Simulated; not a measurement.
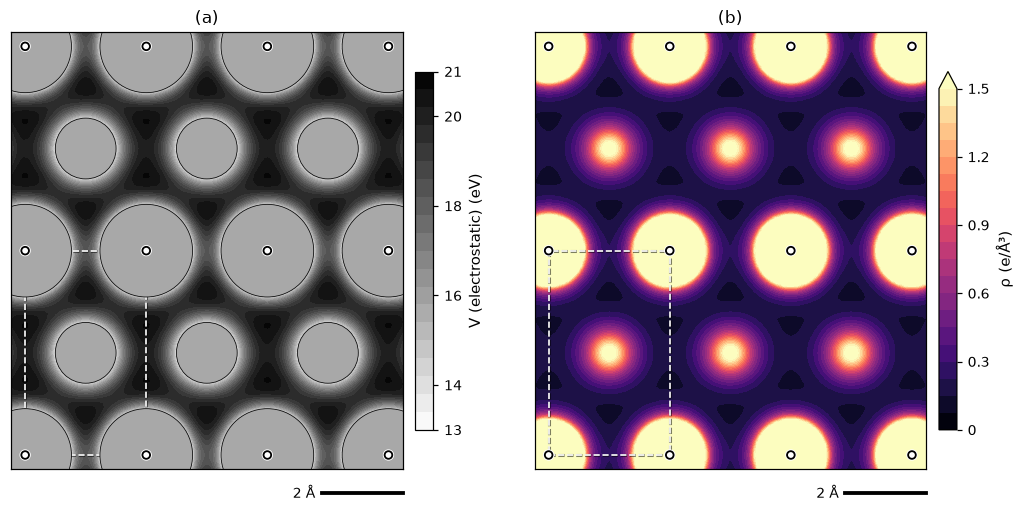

Figure 1: Hg. (a) electrostatic potential (local pseudopotential plus Hartree) felt by an electron; (b) valence electron density on the (010) plane of the conventional cell. Circles mark the nuclei in the plane (Hg). Grey discs cover the atomic cores in the potential map.

Space group P6₃/mmc; a structure from a database of computed crystals, not necessarily the ambient phase; computed pressure about 8 GPa in this cell.

Method: DFT PBEsol+D3(BJ), scalar-relativistic, plane waves, PAW.

Input

```
crystal:
  lattice:
    - [2.9964, 0.0, 0.0]
    - [-1.4982, 2.5949585199, 0.0]
    - [0.0, 0.0, 5.0554047156]
  atoms:
    - { symbol: Hg, position: [0.6666666667, 0.3333333333, 0.75] }
    - { symbol: Hg, position: [0.3333333333, 0.6666666667, 0.25] }
basis:
  ecutwfc: 420
kpoints:
  mp_grid: { grid: [18, 18, 10] }
hamiltonian:
  xc: pbesol
  dispersion: d3bj
scf:
  occupations: { method: gaussian, width: 0.15 }
output:
  forces: true
  stress: true
  eigenvalues: true
  write_density: true
  write_potential: true
  elf: true
  volumetric_format: npy
```

Run with:

```sh
dft run input.yaml --threads 1 --pin off --max-ram 2048MiB --backend cpu --events-out ev --progress --plain --runs-dir out
```

Below, planes, directions and counts refer to the conventional cell (a = 3.00 Å, b = 3.00 Å, c = 5.06 Å, α = 90.00°, β = 90.00°, γ = 120.00°).

Describe what can be read from this map.

Atoms in the plane: Hg. Atoms just off the plane (Hg, 0.9 Å away) can leave unmarked features too. Hg–Hg (3.00 Å): the density is about 0.23 e/Å³ at the midpoint. Between the atoms the lowest density in this plane is 0.13 e/Å³. Outside the cores the potential energy rises away from the atoms and is highest about 1.8 Å from the nearest atoms; its zero is arbitrary.

Metal or insulator at this level of theory?

It is gapless in this calculation (a metal or semimetal).

Cost: the PBEsol+D3(BJ) single point behind this (2 atoms in its input) took 4.2 s of wall time on one thread of AMD EPYC 9R45 (Zen 5), with a peak memory of 0.47 GiB. The host was shared, so the time is rough. The program was a development build.
